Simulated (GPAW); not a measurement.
# Angle-resolved view of monolayer T-PbI2, part 2 of 2

How far below the vacuum do the levels of monolayer T-PbI2 lie, and where along the normal do they sit? Spin–orbit coupling is left out of the bands unless a step names it.

GPAW 26.7.0; DFT, PBEsol, PAW datasets of GPAW, plane waves, scalar-relativistic.

So far, gap on the k-mesh (eV): step 2 (relaxation) 2.44.

## Step 3: Bands by layer

The main run: bands along the zone's path, the DOS and the planar potential.

Input file run.py:

```python
import json
import numpy as np
from ase import Atoms
from ase.parallel import paropen
from gpaw import GPAW, PW, FermiDirac, Mixer, MixerDif, setup_paths

setup_paths.insert(0, '.')
atoms = Atoms(['I', 'Pb', 'I'],
              cell=[[4.555, 0.0, 0.0], [-2.2775, 3.944746, 0.0], [0.0, 0.0, 18.69781]],
              scaled_positions=[[0.333333, 0.666667, 0.598884], [0.0, 0.0, 0.5], [0.666667, 0.333333, 0.401116]],
              pbc=(True, True, True))
params = dict(mode=PW(420),
              xc='PBEsol',
              kpts={'size': (6, 6, 1), 'gamma': True},
              occupations=FermiDirac(0.02),
              nbands=-9,
              maxiter=200,
              txt='gs.txt',
              mixer=Mixer(0.05, 8, 80))
atoms.calc = calc = GPAW(**params)
atoms.get_potential_energy()
ef = calc.get_fermi_level()
nk, ns = len(calc.get_ibz_k_points()), calc.get_number_of_spins()
out = dict(free=atoms.get_potential_energy(force_consistent=True), ef=ef, nel=calc.get_number_of_electrons(), cell=atoms.cell[:], frac=atoms.get_scaled_positions(wrap=False),
           eig=[[calc.get_eigenvalues(k, s) for k in range(nk)] for s in range(ns)], forces=atoms.get_forces(apply_constraint=False))
out['v'] = calc.get_electrostatic_potential().mean(axis=(0, 1))
out['site_potential'] = calc.get_atomic_electrostatic_potentials()
dos = calc.dos(shift_fermi_level=False)
e = ef + np.arange(-30, 12, 0.05)
out['e'], out['dos'] = e - ef, dos.raw_dos(e, width=0.12)
kpts = [[0.333333, 0.333333, 0.0], [0.316667, 0.316667, 0.0], [0.3, 0.3, 0.0], [0.283333, 0.283333, 0.0], ..., [0.35, 0.3, 0.0]]  # list cut here
bands = calc.fixed_density(kpts=kpts, symmetry='off', txt='bands.txt', convergence={'bands': -2})
out['band_e'] = [[bands.get_eigenvalues(k, s) for k in range(len(kpts))] for s in range(ns)]
bands.write('bands.gpw', mode='all')
with paropen('out.json', 'w') as f:
    json.dump(out, f, default=lambda a: a.tolist())
```

Launch:

```
> gpaw-setup -f PBEsol I > setup.log
> gpaw-setup -f PBEsol Pb > setup.log
> OMP_NUM_THREADS=1 mpirun -n 4 gpaw python run.py > run.log
```

Numbers of over 12 decimals in the logs are rounded to 6 here.

The program printed:

```text
__  _  _
 | _ |_)|_||  |
 |__||  | ||/\| - 26.7.0

units:  Angstrom and eV
cores:  4
OpenMP: True

Versions:

Paths:

Git-hashes:

OMP_NUM_THREADS: 1

Environment variables:
  GPAW_CPUPY:          False
  GPAW_DEBUG:          False
  GPAW_MPI_BACKEND:    cgpaw
  GPAW_MPI_OPTIONS:    None
  GPAW_NO_C_EXTENSION: False
  GPAW_NO_GPU_MPI:     False
  GPAW_TRACE:          False
  GPAW_USE_GPUS:       False

Input parameters:
  mode=PW(ecut=420.0),
  kpts=MonkhorstPack(size=(6, 6, 1), gamma=True),
  maxiter=200,
  mixer=Pulay(name='pulay', nmaxold=8, beta=0.05, weight=80, sigma=0.015, g_ss=None),
  nbands=-9,
  occupations=Occupations(name='fermi-dirac', width=0.02, fixmagmom=False),
  xc=XC(name='PBEsol')

Diagonalizing LCAO Hamiltonian
Converting LCAO to pw mode

         I

       Pb

             I

Atoms  # Å, Bohr magnetons
|   | symbol |         x |        y |         z |    initial magnetic moments |
|---|--------|-----------|----------|-----------|-----------------------------|
| 0 |      I | -0.000002 | 2.629832 | 11.197819 | ( 0.0000,  0.0000,  0.0000) |
| 1 |     Pb |  0.000000 | 0.000000 |  9.348905 | ( 0.0000,  0.0000,  0.0000) |
| 2 |      I |  2.277502 | 1.314914 |  7.499991 | ( 0.0000,  0.0000,  0.0000) |

Unit cell  # Å
| periodic |         x |        y |         z |   lengths |     angles |
|----------|-----------|----------|-----------|-----------|------------|
|      yes |  4.555000 | 0.000000 |  0.000000 |  4.555000 |  90.000000 |
|      yes | -2.277500 | 3.944746 |  0.000000 |  4.555000 |  90.000000 |
|      yes |  0.000000 | 0.000000 | 18.697810 | 18.697810 | 119.999998 |

Number of symmetries: 2
Symmetry operations  # r_c * U_cc + t_c -> r_c
|   | kind |            matrix            |
|---|------|------------------------------|
| 0 |  E   |  1, 0, 0,  0, 1, 0,  0, 0, 1 |
| 1 |  i   | -1, 0, 0,  0,-1, 0,  0, 0,-1 |

BZ-sampling:
  Number of BZ points: 36
  Number of IBZ points: 20

  Monkhorst-Pack size: [6, 6, 1]
  Monkhorst-Pack shift: [0.083333, 0.083333, 0.0]

K-points  # in reciprocal-cell coordinates
|     |                                coordinates |     weight |
|-----|--------------------------------------------|------------|
|   0 | (  0.00000000,   0.00000000,   0.00000000) | 0.02777778 |
|   1 | (  0.00000000,   0.16666667,   0.00000000) | 0.05555556 |
|   2 | (  0.00000000,   0.33333333,   0.00000000) | 0.05555556 |
|   3 | (  0.00000000,   0.50000000,   0.00000000) | 0.02777778 |
|   4 | (  0.16666667,  -0.33333333,   0.00000000) | 0.05555556 |
|   5 | (  0.16666667,  -0.16666667,   0.00000000) | 0.05555556 |
|   6 | (  0.16666667,   0.00000000,   0.00000000) | 0.05555556 |
|   7 | (  0.16666667,   0.16666667,   0.00000000) | 0.05555556 |
|   8 | (  0.16666667,   0.33333333,   0.00000000) | 0.05555556 |
|   9 | (  0.16666667,   0.50000000,   0.00000000) | 0.05555556 |
| ... |                                            |            |
|  19 | (  0.50000000,   0.50000000,   0.00000000) | 0.02777778 |

Plane wave coefficients: 6621
Cutoff: 420.0 eV

Spin-components: 1 (collinear spins)
Bands:           23
Projectors:      16
Spin-degeneracy: 2
Datatype:        complex128

  Storage: CPU
  Wave functions: 48_730_560 bytes (12_182_640 per core)
  Projectors: 48_730_560 bytes (12_182_640 per core)

Parallelization:
  kpt:    4
  domain: 1
  band:   1

Density:
  Valence electrons: 28.0
  Components: 1
  Grid points: [24 24 90]
  Charge: 0.0  # |e|

Potential:
  Grid points: [24 24 90]

species:
  I:
    name:    Iodine
    Z:       53.0
    valence: 7
    core:    46
    charge:  0.0  # [|e|]
    compensation charges:
      type: gauss
      rc: 0.37  # [Å]
      lmax: 2
    cutoffs:
      filter: 2.06  # [Å]
      core: 2.90  # [Å]
    projectors
    | kind |    occ | energy [eV] | rcut [Å] |
    |------|--------|-------------|----------|
    |   5s |  2.000 |     -17.423 |    1.164 |
    |   5p |  5.000 |      -7.100 |    1.164 |
    |    s |        |       9.788 |    1.164 |
    |    p |        |      20.112 |    1.164 |
    |    d |        |       0.000 |    1.164 |

    Using partial waves for I as LCAO basis

  Pb:
    name:    Lead
    Z:       82.0
    valence: 14
    core:    68
    charge:  0.0  # [|e|]
    compensation charges:
      type: gauss
      rc: 0.38  # [Å]
      lmax: 2
    cutoffs:
      filter: 2.36  # [Å]
      core: 2.43  # [Å]
    projectors
    | kind |    occ | energy [eV] | rcut [Å] |
    |------|--------|-------------|----------|
    |   6s |  2.000 |     -12.024 |    1.259 |
    |   6p |  2.000 |      -3.525 |    1.275 |
    |   5d | 10.000 |     -21.194 |    1.217 |
    |    s |        |      15.187 |    1.259 |
    |    p |        |      23.686 |    1.275 |
    |    d |        |       6.017 |    1.217 |

    Using partial waves for Pb as LCAO basis

Reference energy: -954042.994827  # eV

eigensolver:
  PPCG
  Converge bands: occupied
  niter=2

density mixing:
  Pulay-Mixer
  Linear mixing parameters: 0.05
  Old densities: 8
  Fourier metric: weight=80, sigma=0.015

occupation numbers:
  Fermi-Dirac:
    width: 0.0200  # eV

poisson solver:
  ecut: 3360.0  # eV

xc functional:
  name: PBEsol with 2 nearest neighbor stencil

Initialization done in: 2.109 s

convergence criteria:
- Maximum [total energy] change in last 3 cyles: 0.0005 eV / valence electron
- Maximum integral of absolute [dens]ity change: 0.0001 electrons / valence electron
- Maximum integral of absolute [eigenst]ate change: 4e-08 eV^2 / valence electron
maximum number of iterations: 200

SCF iterations
|iter     |     time |      energy | eigst |  dens |
|---------|----------|-------------|-------|-------|
|iter:   1|       0s |   -9.591025 | -0.28 |       |
|iter:   2|       0s |   -9.553338 | -2.21 | -1.40 |
|iter:   3|       1s |   -9.442405 | -2.27 | -1.45 |
|iter:   4|       2s |   -9.438840 | -2.95 | -1.68 |
|iter:   5|       3s |   -9.433788c| -3.70 | -1.78 |
|iter:   6|       4s |   -9.438733c| -3.83 | -2.14 |
|iter:   7|       5s |   -9.433707c| -3.63 | -2.26 |
|iter:   8|       5s |   -9.433872c| -5.19 | -3.02 |
|iter:   9|       6s |   -9.433648c| -5.65 | -2.89 |
|iter:  10|       7s |   -9.433647c| -6.69 | -3.62 |
|iter:  11|       8s |   -9.433640c| -6.07 | -3.64 |
|iter:  12|       9s |   -9.433640c| -7.64c| -4.13c|

Converged in 12 steps
SCF loop duration: 10.396 s (0.866 s/step)
Energy contributions relative to reference atoms: (reference = -954042.994827)

Energy contributions:
  Kinetic:          19.921728
  Coulomb:         -20.878805
  Zero:             -0.024479
  External:          0.000000
  Xc:               -8.452083
  Entropy:           0.000000
  Spinorbit:         0.000000
  ----------------------------
  Free energy:      -9.433640
  Extrapolated:     -9.433640

dipole moment: (-9.650759, -16.715606, 0.000178)  # |e|*Ang

Fermi level: -1.502
Eigenvalues  # (at kpt = [0.000, 0.000, 0.000])
| band index |      eig [eV] | occ [0-2] |
|------------|---------------|-----------|
|          0 |       -18.918 |     2.000 |
|        ... |               |           |
|          6 |       -14.451 |     2.000 |
|          7 |        -9.633 |     2.000 |
|          8 |        -4.194 |     2.000 |
|          9 |        -3.949 |     2.000 |
|         10 |        -3.949 |     2.000 |
|         11 |        -3.692 |     2.000 |
|         12 |        -3.692 |     2.000 |
|         13 |        -3.475 |     2.000 |
|         14 |        -0.667 |     0.000 |
|         15 |         0.349 |     0.000 |
|         16 |         0.349 |     0.000 |
|         17 |         2.625 |     0.000 |
|         18 |         2.961 |     0.000 |
|         19 |         3.560 |     0.000 |
|         20 |         4.110 |     0.000 |
|         21 |         4.747 |     0.000 |
|         22 |         4.747 |     0.000 |

Gap: 2.437 eV
Transition (v -> c):
  (s=0, k=5, n=13, [0.17, -0.17, 0.00]) -> (s=0, k=0, n=14, [0.00, 0.00, 0.00])
Direct/indirect transitions are different
Direct gap: 2.807 eV
Transition at: (s=0, k=0, n=13, [0.00, 0.00, 0.00])

Forces  # eV/Ang
|        x |        y |        z |
|----------|----------|----------|
|  0.00001 | -0.00001 |  0.00709 |  # I    0
|  0.00000 |  0.00000 |  0.00000 |  # Pb   1
| -0.00001 |  0.00001 | -0.00709 |  # I    2

Force computation time: 0.091  # s
```

Wall time 38 s (4 MPI ranks of Intel Xeon 6975P-C (Granite Rapids), shared host); 2.5 min of CPU time.

This step gave:

* ionisation potential, upper face: 6.326 eV
* ionisation potential, lower face: 6.326 eV
* gap on the path: 2.411 eV

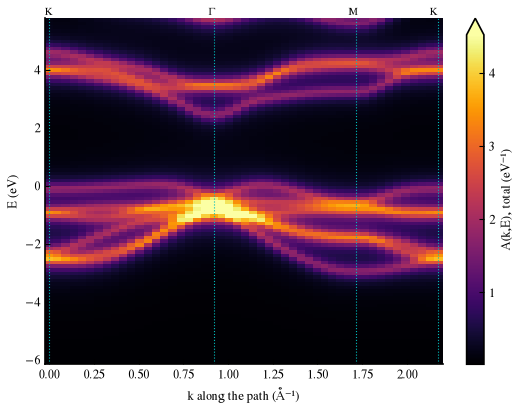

A(k,E), total over k along the path and E. Zero: valence-band maximum.

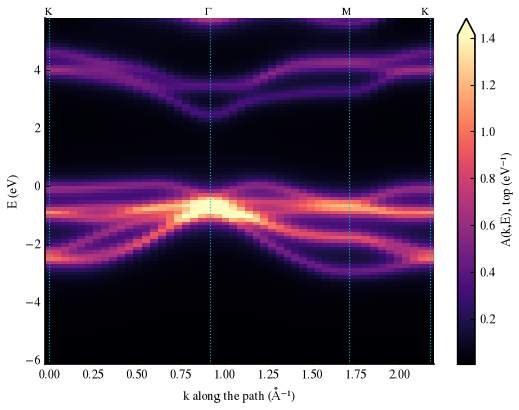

A(k,E), top over k along the path and E. Zero: valence-band maximum.

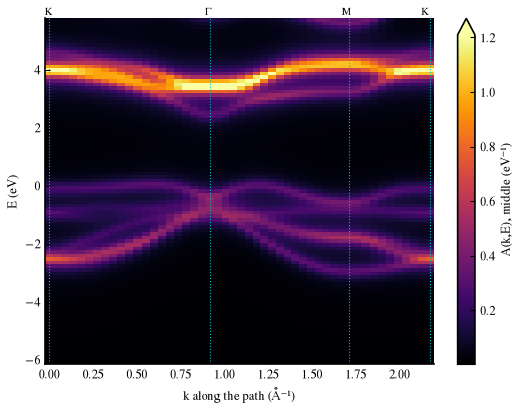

A(k,E), middle over k along the path and E. Zero: valence-band maximum.

Peaks of A(k,E) at the labelled points: for each region the eleven nearest the zero at most, each over 6 % of that point's highest, and the highest may be left out; weight and spread sum the levels within three half widths or 0.3 eV, so near peaks share levels. Peaks of the spectral function, the first 40 of 46 rows:

| point | weight on | E (eV) | A (1/eV) | weight near the peak | rms spread of levels (eV) |
| --- | --- | --- | --- | --- | --- |
| K | total | -2.52 | 3.867 | 3 | 0.123 |
| K | total | -0.94 | 3.365 | 2 | 0 |
| K | total | -0.12 | 1.817 | 1 | 0 |
| K | total | 3.98 | 3.369 | 2 | 0 |
| K | total | 4.58 | 1.939 | 1 | 0 |
| K | top | -2.5 | 1 | 0.804 | 0.127 |
| K | top | -0.94 | 1.077 | 0.642 | 0 |
| K | top | -0.12 | 0.614 | 0.342 | 0 |
| K | top | 3.98 | 0.633 | 0.37 | 0 |
| K | top | 4.58 | 0.421 | 0.221 | 0 |
| K | middle | -2.54 | 0.769 | 0.512 | 0.079 |
| K | middle | -0.94 | 0.307 | 0.175 | 0 |
| K | middle | -0.12 | 0.269 | 0.153 | 0 |
| K | middle | 3.98 | 1.371 | 0.846 | 0 |
| Γ | total | -0.8 | 5.341 | 6 | 0.233 |
| Γ | total | -0.62 | 5.395 | 6 | 0.233 |
| Γ | total | 2.44 | 1.766 | 1 | 0 |
| Γ | total | 3.46 | 3.289 | 2 | 0 |
| Γ | total | 5.76 | 2.177 | 2 | 0.168 |
| Γ | top | -0.62 | 1.743 | 1.835 | 0.218 |
| Γ | top | 2.44 | 0.329 | 0.188 | 0 |
| Γ | top | 3.46 | 0.386 | 0.225 | 0 |
| Γ | top | 5.76 | 0.71 | 0.689 | 0.167 |
| Γ | middle | -0.84 | 0.481 | 0.615 | 0.274 |
| Γ | middle | -0.4 | 0.504 | 0.507 | 0.214 |
| Γ | middle | 2.44 | 0.307 | 0.152 | 0 |
| Γ | middle | 3.46 | 1.613 | 1.007 | 0 |
| Γ | middle | 5.74 | 0.148 | 0.104 | 0.157 |
| M | total | -2.96 | 1.726 | 1 | 0 |
| M | total | -1.8 | 3.312 | 2 | 0.034 |
| M | total | -0.7 | 3.717 | 3 | 0.129 |
| M | total | 3.24 | 1.752 | 1 | 0 |
| M | total | 4.22 | 2.793 | 2 | 0.086 |
| M | total | 5.62 | 1.673 | 1 | 0 |
| M | top | -2.96 | 0.453 | 0.26 | 0 |
| M | top | -1.8 | 0.906 | 0.542 | 0.034 |
| M | top | -0.7 | 1.222 | 0.977 | 0.125 |
| M | top | 3.24 | 0.334 | 0.188 | 0 |
| M | top | 4.24 | 0.574 | 0.407 | 0.085 |
| M | top | 5.62 | 0.431 | 0.26 | 0 |

From the valence-band maximum. Table of planar mean, electrostatic potential by z:

| z (Å) | planar mean, electrostatic potential (eV) |
| --- | --- |
| 0 | 6.33 |
| 1 | 6.33 |
| 2 | 6.33 |
| 3 | 6.33 |
| 4 | 6.32 |
| 5 | 6.30 |
| 6 | 5.81 |
| 7 | -2.28 |
| 8 | -3.60 |
| 9 | -6.45 |
| 10 | -1.82 |
| 11 | -8.69 |
| 12 | 2.33 |
| 13 | 6.12 |
| 14 | 6.32 |
| 15 | 6.33 |
| 16 | 6.33 |
| 17 | 6.33 |
| 18 | 6.33 |

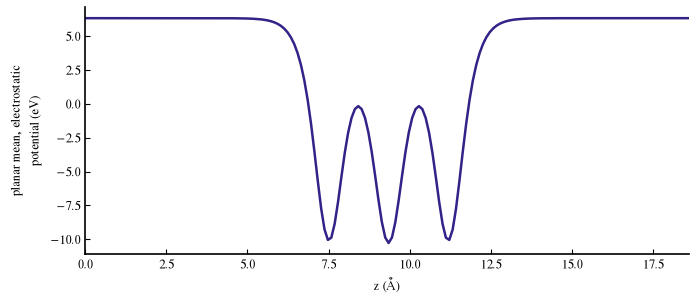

Planar mean, electrostatic potential against z.

The DOS has structure finer than the step of the table below, so its rows give means over 2 eV, whole bins alone (the curve runs from -17.2 to 7.2 eV). Peaks (eV: height): -15.8: 45.1, -11.2: 9.40, -0.9: 9.02, 3.7: 6.96, 6.2: 5.99.

Table of DOS by E, zero at the valence-band maximum; means over each step:

| E (eV) | DOS (states/eV/cell) |
| --- | --- |
| -16 | 5.00 |
| -14 | 0 |
| -12 | 1.94 |
| -10 | 0.0568 |
| -8 | 0.520 |
| -6 | 0.480 |
| -4 | 0.0295 |
| -2 | 3.30 |
| 0 | 2.67 |
| 2 | 0.136 |
| 4 | 2.86 |
| 6 | 1.91 |

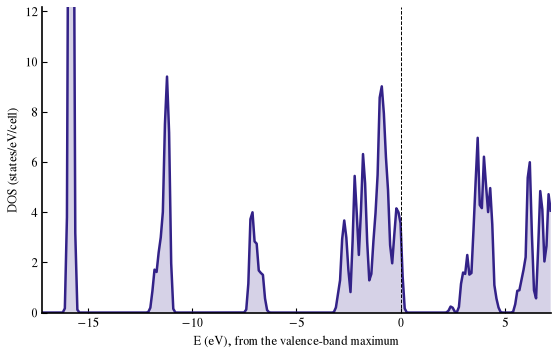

DOS against E. The peaks of deep states run off the scale.

Electrostatic potential energy averaged over the atom's compensation charge by atom:

| atom | electrostatic potential energy averaged over the atom's compensation charge (eV) |
| --- | --- |
| I1 | -142 |
| Pb2 | -125 |
| I3 | -142 |

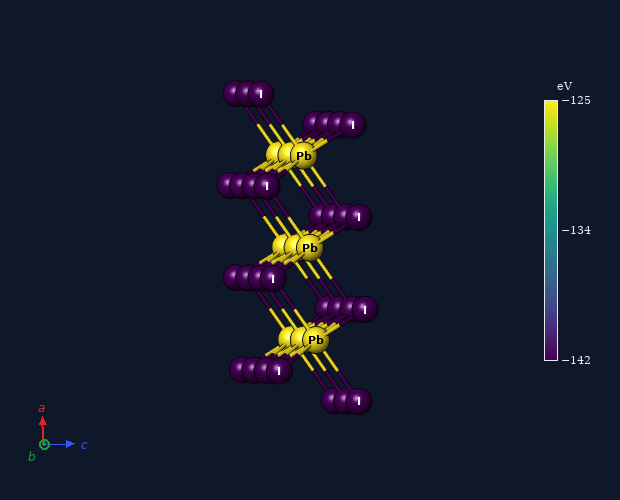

Atoms coloured by electrostatic potential energy averaged over the atom's compensation charge. 2×2×1 cells are drawn. Some periodic images of atoms are drawn too.

States with weight above 0.08 nearest the zero at K of the zone, within the window kept, -3.0 to 5.8 eV (levels that the program groups as degenerate share a row):

| E (eV) | weight, total | weight, top | weight, middle |
| --- | --- | --- | --- |
| -2.54 | 2.00 | 0.49 | 0.46 |
| -2.27 | 1.00 | 0.31 | 0.05 |
| -0.94 | 2.00 | 0.64 | 0.17 |
| -0.11 | 1.00 | 0.34 | 0.15 |
| 3.98 | 2.00 | 0.37 | 0.85 |
| 4.58 | 1.00 | 0.22 | 0.13 |

States with weight above 0.08 nearest the zero at Γ of the zone, within the window kept, -3.0 to 5.8 eV (levels that the program groups as degenerate share a row):

| E (eV) | weight, total | weight, top | weight, middle |
| --- | --- | --- | --- |
| -1.09 | 1.00 | 0.28 | 0.11 |
| -0.84 | 2.00 | 0.63 | 0.19 |
| -0.59 | 2.00 | 0.70 | 0.09 |
| -0.37 | 1.00 | 0.21 | 0.23 |
| 2.44 | 1.00 | 0.19 | 0.15 |
| 3.45 | 2.00 | 0.23 | 1.01 |
| 5.73 | 1.00 | 0.33 | 0.07 |

States with weight above 0.08 nearest the zero at M of the zone, within the window kept, -3.0 to 5.8 eV (levels that the program groups as degenerate share a row):

| E (eV) | weight, total | weight, top | weight, middle |
| --- | --- | --- | --- |
| -2.96 | 1.00 | 0.26 | 0.18 |
| -1.83 | 1.00 | 0.28 | 0.18 |
| -1.76 | 1.00 | 0.27 | 0.17 |
| -0.89 | 1.00 | 0.32 | 0.09 |
| -0.70 | 1.00 | 0.37 | 0.02 |
| -0.58 | 1.00 | 0.28 | 0.19 |
| 3.25 | 1.00 | 0.19 | 0.22 |
| 4.13 | 1.00 | 0.17 | 0.50 |
| 4.31 | 1.00 | 0.23 | 0.27 |
| 5.62 | 1.00 | 0.26 | 0.22 |

The largest force component on a free atom is 0.007 eV/Å, so the atoms are at rest for these settings too.

## Step 4: Summary of results

```
ionisation potential          : 6.33 eV
electron affinity (Kohn–Sham) : 3.92 eV
```

**Reading.** The valence top of monolayer T-PbI2 lies 6.33 eV below the vacuum and the lowest empty level 3.92 eV. The gap on the path is indirect, from a point between K and Γ to Γ. The in-plane lattice is the parent's, not this functional's own, and band edges are sensitive to such strain. Where the k-mesh misses a band edge that the path finds, ionisation potential and affinity are moved to the path's edges (step: bands). Spin–orbit coupling is left out, which matters for the heavy atoms here. The affinity uses the Kohn–Sham gap, which is too small, so the true affinity is lower and the true ionisation potential usually higher.

[Logs are printed without paths, hosts, clocks, repeated set-up lines and the standing remarks that a program may print on its own settings, such as how far it seeks lower states.]

[Hosts, paths, dates, database ids (printed as entryN), source tags and the programs' standing remarks are cut or masked in the printed files.]

[Maps of the electrostatic potential energy from the unnamed code leave out the sawtooth potential of an applied field or a dipole correction, so their vacuum need not be flat; work functions include it.]
